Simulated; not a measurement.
# Relaxation around Mg on the Si site in CaMg₃Si₄O₁₂

Mg on the Si site in CaMg₃Si₄O₁₂, a crystal with space group C2: charge state −1, in a supercell of 80 atoms whose total spin moment was set to 1 μB. The atoms were relaxed with PBEsol.

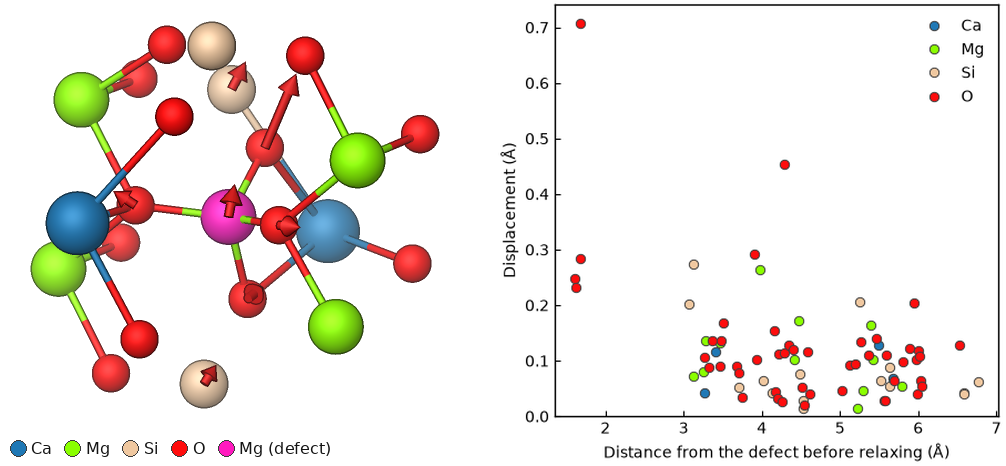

Left: the surroundings of the defect before relaxing, with arrows 2 times as long as the displacements. Right: how far each other atom moves.

The nearest neighbours of the Mg atom are four O. Their distance from it grows from 1.64 to 1.91 Å on average. Mg itself leaves the site's centre by 0.30 Å. The largest displacement of another atom is 0.71 Å; beyond 4.8 Å, half the shortest distance between a defect and its periodic image, no atom moves by more than 0.21 Å.

The run (relaxation of atoms, PBEsol, spin-polarised, Ca4Mg13Si15O48, 80 atoms, charge -1, k-mesh 1×1×1, cutoff 420 eV) took 7.5 min on 4 threads of Arm Neoverse V2, shared host.
